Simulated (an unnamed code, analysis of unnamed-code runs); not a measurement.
**Migration in Be2C (Fm-3m): V_Be hop (3.1 Å), charge −2**

Aim: the barrier of one jump in Be2C (Fm-3m) at charge −2: V_Be hop (3.1 Å). The model is a cell of 48 host atoms with 1 Be taken out; Be is the atom that moves.

Calculated with the unnamed code; plane-wave PAW DFT, PBE; nudged elastic band between two relaxed defect structures at fixed charge in a uniform background.

## (1) The starting structure

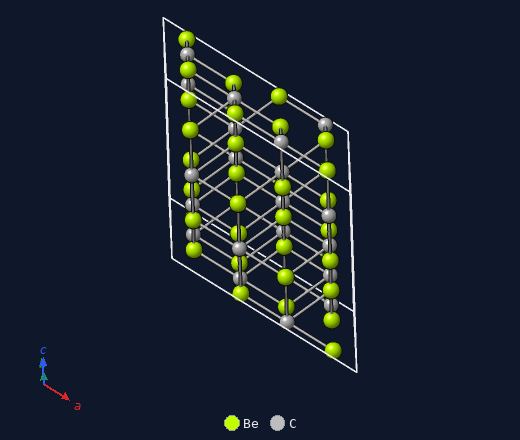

The cell as given, slightly off an axis (beryllium green, carbon light grey). Some periodic images of atoms are drawn too.

The cell holds 47 atoms: 31 Be and 16 C. Its edges and angles: a = 7.497 Å, b = 7.497 Å, c = 7.497 Å, α = 109.5°, β = 109.5°, γ = 109.5°. It derives from Be2C (space group Fm-3m). Nearest the centre at fractional (0.125, 0.375, 0.250): C38 at 1.08 Å, Be2 at 1.53 Å, Be21 at 1.53 Å, Be18 at 1.53 Å, C45 at 2.42 Å, C37 at 2.42 Å, C34 at 2.42 Å, C32 at 2.42 Å. The cell carries charge −2.

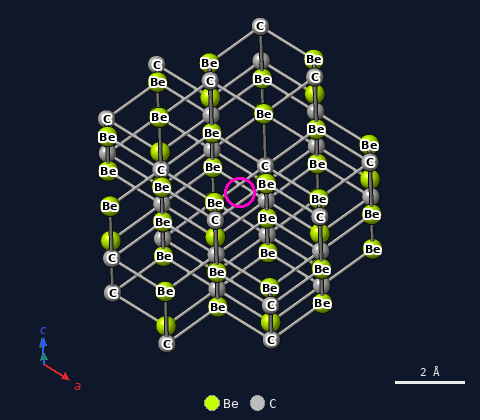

The atoms within 5 Å of the centre. A ring marks the middle of the ideal hop wherever no atom is near it.

The cell's shortest repeat is 7.5 Å.

## (2) Relaxation of the start point, charge −2

A barrier is counted from a minimum, so both ends are relaxed first. Small random displacements break the symmetry of the ideal sites, so that the defect can distort if it gains by it. The charge of −2 is set by the electron count, and a uniform background keeps the cell neutral.

qm2.start/input.yaml

```yaml
crystal:
  lattice:
    - [-4.32839412, 4.32839412, 4.32839412]
    - [4.32839412, -4.32839412, 4.32839412]
    - [4.32839412, 4.32839412, -4.32839412]
  atoms:
    - { symbol: Be, position: [0.0, 0.0, 0.25] }
    - { symbol: Be, position: [0.0, 0.25, 0.0] }
    - { symbol: Be, position: [0.0, 0.5, 0.75] }
    - { symbol: Be, position: [0.0, 0.75, 0.5] }
    - { symbol: Be, position: [0.25, 0.0, 0.0] }
    - { symbol: Be, position: [0.25, 0.25, 0.75] }
    - { symbol: Be, position: [0.25, 0.75, 0.25] }
    - { symbol: Be, position: [0.5, 0.0, 0.75] }
    - { symbol: Be, position: [0.5, 0.25, 0.5] }
    - { symbol: Be, position: [0.5, 0.5, 0.25] }
    - { symbol: Be, position: [0.5, 0.75, 0.0] }
    - { symbol: Be, position: [0.75, 0.0, 0.5] }
    - { symbol: Be, position: [0.75, 0.25, 0.25] }
    - { symbol: Be, position: [0.75, 0.5, 0.0] }
    - { symbol: Be, position: [0.75, 0.75, 0.75] }
    - { symbol: Be, position: [0.0, 0.0, 0.75] }
    - { symbol: Be, position: [0.0, 0.25, 0.5] }
    - { symbol: Be, position: [0.0, 0.5, 0.25] }
    - { symbol: Be, position: [0.0, 0.75, 0.0] }
    - { symbol: Be, position: [0.25, 0.0, 0.5] }
    - { symbol: Be, position: [0.25, 0.25, 0.25] }
    - { symbol: Be, position: [0.25, 0.5, 0.0] }
    - { symbol: Be, position: [0.25, 0.75, 0.75] }
    - { symbol: Be, position: [0.5, 0.0, 0.25] }
    - { symbol: Be, position: [0.5, 0.25, 0.0] }
    - { symbol: Be, position: [0.5, 0.5, 0.75] }
    - { symbol: Be, position: [0.5, 0.75, 0.5] }
    - { symbol: Be, position: [0.75, 0.0, 0.0] }
    - { symbol: Be, position: [0.75, 0.25, 0.75] }
    - { symbol: Be, position: [0.75, 0.5, 0.5] }
    - { symbol: Be, position: [0.75, 0.75, 0.25] }
    - { symbol: C, position: [0.0, 0.0, 0.0] }
    - { symbol: C, position: [0.0, 0.25, 0.75] }
    - { symbol: C, position: [0.0, 0.5, 0.5] }
    - { symbol: C, position: [0.0, 0.75, 0.25] }
    - { symbol: C, position: [0.25, 0.0, 0.75] }
    - { symbol: C, position: [0.25, 0.25, 0.5] }
    - { symbol: C, position: [0.25, 0.5, 0.25] }
    - { symbol: C, position: [0.25, 0.75, 0.0] }
    - { symbol: C, position: [0.5, 0.0, 0.5] }
    - { symbol: C, position: [0.5, 0.25, 0.25] }
    - { symbol: C, position: [0.5, 0.5, 0.0] }
    - { symbol: C, position: [0.5, 0.75, 0.75] }
    - { symbol: C, position: [0.75, 0.0, 0.25] }
    - { symbol: C, position: [0.75, 0.25, 0.0] }
    - { symbol: C, position: [0.75, 0.5, 0.75] }
    - { symbol: C, position: [0.75, 0.75, 0.5] }
total_charge: -2
basis:
  ecutwfc: 420
  xc_grid: 2
hamiltonian:
  xc: pbe
kpoints:
  mp_grid: { grid: [1, 1, 1] }
scf:
  occupations: { method: fixed }
  max_iter: 80
output:
  forces: true
relax:
  f_tol: 0.015
  max_steps: 70
  random_displacement: { amplitude: 0.03, seed: 2431 }
```

Run with:

```
$ dft run input.yaml --threads 4 --pin off --max-ram 7536MiB --backend cpu --events-out ev --progress --plain --runs-dir out
```

Numbers of over 12 decimals in the logs are rounded to 6 here.

Output:

```text
[... repeated set-up lines and file paths are left out, and long positions are rounded to six places ...]
The last accepted step is kept in <dir> (removed where the run ends without a failure and the disk answers)
Engine: dft, aarch64-unknown-linux-gnu
Pseudopotentials: kind: paw
Pseudopotential: Be, paw, valence charge 2, recommended cutoff 420 eV (normal), Be.paw
Pseudopotential: C, paw, valence charge 4, recommended cutoff 420 eV (normal), C.paw
Functional definition: PBE
  parameter kappa = 0.804
  parameter beta = 0.066725
  exchange = pbe_x(kappa = kappa, mu = beta*pi^2/3)
  correlation = pbe_c(beta = beta)
Crystal: 47 atoms, lattice volume = 324.370 Å³
Basis set: ecut = 420 eV, 6363 PW (Γ), exchange–correlation on 108×108×108 points (8 copies of the dense FFT grid, shifted against one another)
Bands: 111, of which v1, the nominal top of the filled ones, is band 64 counted from 1 (63 counted from 0)
Symmetry: 1 space group operations
k-points: 1
Non-local potential: Be, projectors of the file, l = 0: 2, l = 1: 2, l = 2: 1
Non-local potential: C, projectors of the file, l = 0: 2, l = 1: 2, l = 2: 1
PAW form: soft (Blöchl's): semilocal exchange-correlation on the pseudo side does not see the compensation charge
PAW one-centre angular grid: Be, 110 points (default); XC on 64 Gauss nodes
PAW one-centre angular grid: C, 110 points (default); XC on 64 Gauss nodes
Initial density: superposition of atomic densities (neutral atoms scaled as one to the charged cell's electrons: chi_scale 0, normalization atom), corrected by the library's trained network
Initial wavefunctions: pseudopotential atomic-orbital guess
Functional: x = pbe(κ = 0.804, μ = 0.219515), c = pbe(β = 0.066725)
SCF iter   1: F=—  HF=-6876.214994 eV  |F-HF|=—  |Δ(HF+E_count)|=         —  Δρ=6.51e-3  dr2=3.87e-1  ethr=1.77e-3  ⟨swp⟩=5.0  Hψ=424  notcnv=0  defer=44
preconditioner: auto → Resta (q_TF=auto, 2.337 Å⁻¹)  ε∞=4.0  [insulator: Δε(μ)=0.877 eV  Ē_g=13.472 eV  n_scr=78 (ndim 8)  ℏωp=23.3 eV  f_vac=0.000  ε∞_Penn≈4.0]
SCF iter   2: F=—  HF=-6876.127381 eV  |F-HF|=—  |Δ(HF+E_count)|=   8.76e-2  Δρ=2.92e-3  dr2=3.59e-2  ethr=3.03e-4  ⟨swp⟩=3.0  Hψ=166  notcnv=0  defer=44
SCF iter   3: F=—  HF=-6876.120287 eV  |F-HF|=—  |Δ(HF+E_count)|=   7.09e-3  Δρ=1.21e-3  dr2=5.28e-3  ethr=2.81e-5  ⟨swp⟩=2.0  Hψ=107  notcnv=0  defer=12
automatic band count: iteration 3 solves 78 bands in place of 111: the levels show a gap, and the empty bands left out lie too high to hold charge; the band table lists the bands solved (type scf.n_extra_bands for more)
SCF iter   4: F=—  HF=-6876.119113 eV  |F-HF|=—  |Δ(HF+E_count)|=   1.17e-3  Δρ=2.27e-4  dr2=1.29e-4  ethr=4.12e-6  ⟨swp⟩=2.0  Hψ=131  notcnv=0  defer=12
SCF iter   5: F=—  HF=-6876.119112 eV  |F-HF|=—  |Δ(HF+E_count)|=   1.23e-6  Δρ=5.64e-5  dr2=8.19e-6  ethr=1.01e-7  ⟨swp⟩=2.0  Hψ=128  notcnv=0  defer=12
SCF iter   6: F=-6876.119114 eV  HF=-6876.119114 eV  |F-HF|=1.29e-7  |Δ(HF+E_count)|=   2.21e-6  Δρ=1.48e-5  dr2=5.77e-7  ethr=4.39e-9  ⟨swp⟩=5.0  Hψ=277  notcnv=0
SCF 1 converged in 6 iterations: F = -6876.119114 eV  dr2 = 5.77e-7
  greatest PAW one-centre occupation: 0.616 electrons in one spin orbital (limit 2), on the C atom at site 37 (counted from 0), in its partial waves of l = 0
relax step   1: F+E_penalty+E_count = -6876.11911443 eV  Δ(F+E_penalty+E_count) = +0.000e0 eV  max|allowed force component| = 2.106e0 eV/Å  Δτ_max = 0.0000 Å  (6 SCF iters, dr2 threshold 5.63e-6 eV, accepted)
[... the SCF cycles and remarks between the steps are left out from here to the last step ...]
relax step   2: F+E_penalty+E_count = -6877.55744692 eV  Δ(F+E_penalty+E_count) = -1.438e0 eV  max|allowed force component| = 9.158e-1 eV/Å  Δτ_max = 0.1259 Å  (5 SCF iters, dr2 threshold 1.00e-4 eV, accepted)
relax step   3: F+E_penalty+E_count = -6877.86981019 eV  Δ(F+E_penalty+E_count) = -3.124e-1 eV  max|allowed force component| = 4.008e-2 eV/Å  Δτ_max = 0.0833 Å  (5 SCF iters, dr2 threshold 5.24e-5 eV, accepted)
relax step   4: F+E_penalty+E_count = -6877.86981094 eV  Δ(F+E_penalty+E_count) = -7.454e-7 eV  max|allowed force component| = 3.979e-2 eV/Å  Δτ_max = 0.0000 Å  (3 SCF iters, accepted)
SCF iter   1: F=—  HF=-6877.871409 eV  |F-HF|=—  |Δ(HF+E_count)|=         —  Δρ=5.30e-4  dr2=1.36e-3  ethr=1.08e-5  ⟨swp⟩=3.0  Hψ=164  notcnv=0  defer=11
automatic band count: iteration 1 solves 78 bands in place of 111: the levels show a gap, and the empty bands left out lie too high to hold charge; the band table lists the bands solved (type scf.n_extra_bands for more)
SCF iter   2: F=—  HF=-6877.871025 eV  |F-HF|=—  |Δ(HF+E_count)|=   3.85e-4  Δρ=2.60e-4  dr2=3.41e-4  ethr=1.06e-6  ⟨swp⟩=2.0  Hψ=135  notcnv=0  defer=11
SCF iter   3: F=—  HF=-6877.870894 eV  |F-HF|=—  |Δ(HF+E_count)|=   1.31e-4  Δρ=2.93e-5  dr2=2.20e-6  ethr=2.67e-7  ⟨swp⟩=2.0  Hψ=122  notcnv=0  defer=8
SCF iter   4: F=—  HF=-6877.870875 eV  |F-HF|=—  |Δ(HF+E_count)|=   1.93e-5  Δρ=8.13e-6  dr2=2.31e-7  ethr=7.81e-11  ⟨swp⟩=5.0  Hψ=319  notcnv=0
SCF iter   5: F=-6877.870875 eV  HF=-6877.870875 eV  |F-HF|=2.54e-10  |Δ(HF+E_count)|=   5.02e-8  Δρ=1.40e-6  dr2=5.23e-9  ethr=7.81e-11  ⟨swp⟩=4.0  Hψ=265  notcnv=0
SCF 5 converged in 5 iterations: F = -6877.870875 eV  dr2 = 5.23e-9
relax step   5: F+E_penalty+E_count = -6877.87087463 eV  Δ(F+E_penalty+E_count) = -1.064e-3 eV  max|allowed force component| = 7.973e-3 eV/Å  Δτ_max = 0.0048 Å  (5 SCF iters, accepted)
SCF converged after 5 iterations
Free energy (F): -6877.870875 eV
Harris-Foulkes:  -6877.870875 eV  (|F-HF|=2.54e-10)
Internal energy: -6877.870875 eV  (E = F + TS)
E sigma→0 (E₀):  -6877.870875 eV
Fermi energy:    9.474947 eV
--- Per-component energies (eV) ---
  E_band       = 394.405807
  E_kinetic    = 2187.648822
  E_local      = -1469.243387  (includes V_loc(G=0)·N_el)
  E_nonlocal   = 561.465147
  E_hartree    = 463.238550
  E_xc         = -1427.671635
  E_vxc        = -1658.404041  (∫ρ·V_xc dr)
  E_paw        = -3437.107509  (= ΣΔE_a)
  E_vpaw       = -153.538476  (= ΣTr[D̂ρ^β])
  E_aug_tail   = 0.000120  (compensation charges beyond the density's cutoff)
  E_ewald      = -3756.200983
  E_smearing   = -0.000000  (= −TS)
  E_closure    = -0.000000  (closes the sum)
  E_deformation_potential = -38.399787  (in the stress; not in F)
  Σ components = -6877.870875   (vs F -6877.870875, Δ=0.00e0)
--- Forces (eV/Å), atoms counted from 1 ---
  atom   1  Be     0.00072702     0.00076577     0.00168164
  atom   2  Be    -0.00058836     0.00060260     0.00110126
  [... 14 atoms left out ...]
  atom  17  Be    -0.00024765    -0.00189583     0.00046606
  atom  18  Be     0.00179334     0.00001074    -0.00104570
  [... 2 atoms left out ...]
  atom  21  Be     0.00052771     0.00098825     0.00007441
  atom  22  Be    -0.00084852    -0.00186719    -0.00011956
  [... 9 atoms left out ...]
  atom  32  C     -0.00003011     0.00309997     0.00431195
  [... 1 atom left out ...]
  atom  34  C      0.00103097    -0.00321832    -0.00197687
  [... 2 atoms left out ...]
  atom  37  C     -0.00397139     0.00222332    -0.00728795
  atom  38  C     -0.00158011    -0.00797316     0.00355456
  [... 6 atoms left out ...]
  atom  45  C      0.00328351    -0.00061517     0.00374206
  [... 2 atoms left out ...]
  max |Σ_I F_I| component: 2.42e-5 eV/Å
--- Relaxed structure (5 steps of the walk, 5 accepted, 0 SCFs on fresh bases) ---
  F+E_penalty+E_count = -6877.87087463 eV   max|allowed force component| = 7.973e-3 eV/Å
  atoms:
    - { symbol: Be, position: [0.005992, 0.002631, 0.255837] }
    - { symbol: Be, position: [0.005985, 0.255665, 0.002807] }
    [... 14 atoms left out ...]
    - { symbol: Be, position: [0.018473, 0.268129, 0.500468] }
    - { symbol: Be, position: [0.018462, 0.500255, 0.268277] }
    [... 2 atoms left out ...]
    - { symbol: Be, position: [0.250581, 0.268076, 0.268243] }
    - { symbol: Be, position: [0.250633, 0.500272, -0.002946] }
    [... 9 atoms left out ...]
    - { symbol: C, position: [0.001662, 0.002725, 0.002898] }
    [... 1 atom left out ...]
    - { symbol: C, position: [-0.013927, 0.500263, 0.500432] }
    [... 2 atoms left out ...]
    - { symbol: C, position: [0.250618, 0.235762, 0.500432] }
    - { symbol: C, position: [0.250627, 0.500245, 0.235938] }
    [... 6 atoms left out ...]
    - { symbol: C, position: [0.753077, 0.251328, 0.002904] }
    [... 2 atoms left out ...]
```

Wall time 4.3 s (4 threads of Arm Neoverse V1, shared host); peak memory 0.43 GiB; 15 s of CPU time.

Step by step:

| step | energy less that of the first step (eV) | largest force component (eV/Å) |
| --- | --- | --- |
| 1 | 0.0000 | 2.1062 |
| 2 | -1.4383 | 0.9158 |
| 3 | -1.7507 | 0.0401 |
| 4 | -1.7507 | 0.0398 |
| 5 | -1.7518 | 0.0080 |

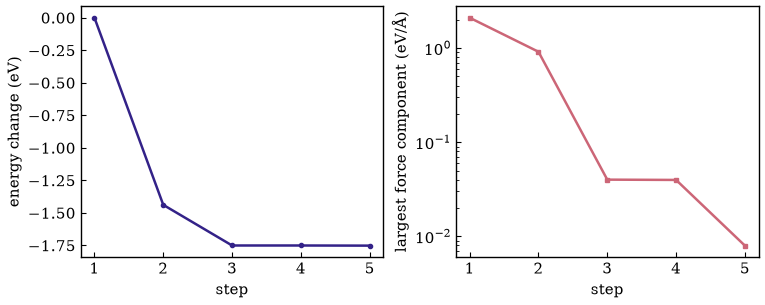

Energy and largest force along the relaxation.

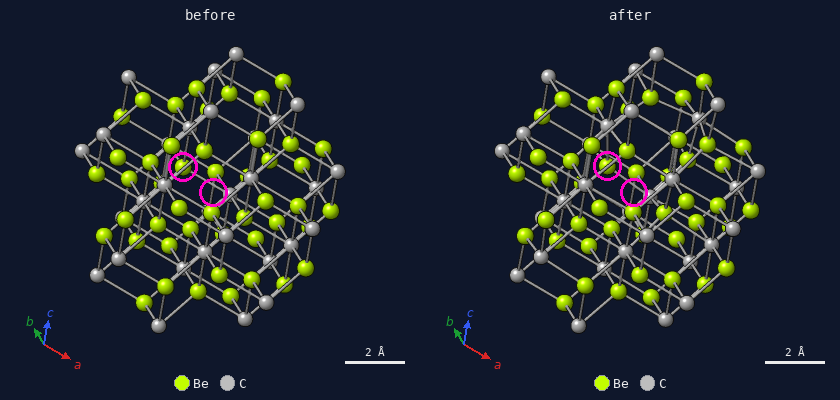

Before and after: the atoms that start within 5 Å of the centre. Be18, which moves most, is ringed if it is among them. A ring with no atom in it marks the middle of the ideal hop.

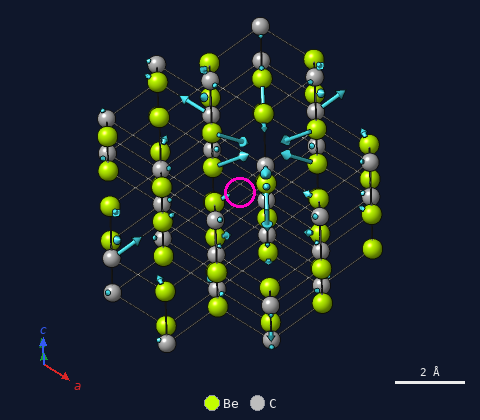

Displacements in the relaxation from the typed sites near the centre, exaggerated, the mean shift taken out; the longest in the cell stands for 0.15 Å. A ring marks the middle of the ideal hop wherever no atom is near it.

The atoms that moved most (Å, from the sites as typed, ahead of the random displacement, the mean shift of all atoms taken out):

| atom | dx | dy | dz | length |
| --- | --- | --- | --- | --- |
| Be18 | 0.000 | 0.155 | 0.000 | 0.155 |
| Be17 | 0.000 | 0.000 | 0.155 | 0.155 |
| Be23 | -0.154 | 0.000 | 0.000 | 0.154 |
| Be27 | 0.000 | 0.000 | -0.154 | 0.154 |
| Be21 | 0.154 | 0.000 | 0.000 | 0.154 |
| Be26 | 0.000 | -0.154 | 0.000 | 0.154 |
| C34 | 0.063 | -0.063 | -0.063 | 0.109 |
| C37 | -0.063 | 0.063 | -0.063 | 0.109 |

Neighbours of Be2 at the end:

| atom | distance (Å) |
| --- | --- |
| C38 | 1.807 |
| C33 | 1.880 |
| C45 | 1.886 |
| C32 | 1.886 |
| Be22 | 2.143 |
| Be18 | 2.159 |
| Be21 | 2.159 |
| Be16 | 2.175 |
| Be29 | 2.175 |
| Be28 | 2.186 |

Numbers from this step:

* free energy: -6877.8709 eV
* largest move from the ideal geometry of this structure, a common shift of the far atoms taken out: 0.1679 Å

The relaxation gained 1.752 eV and ended with a largest force component of 0.0080 eV/Å.

(Continued in part 2 of 4.)

[Logs are printed without paths, hosts, clocks, repeated set-up lines and the standing remarks that a program may print on its own settings, such as how far it seeks lower states.]

[Hosts, paths, dates, database ids (printed as entryN), source tags and the programs' standing remarks are cut or masked in the printed files.]
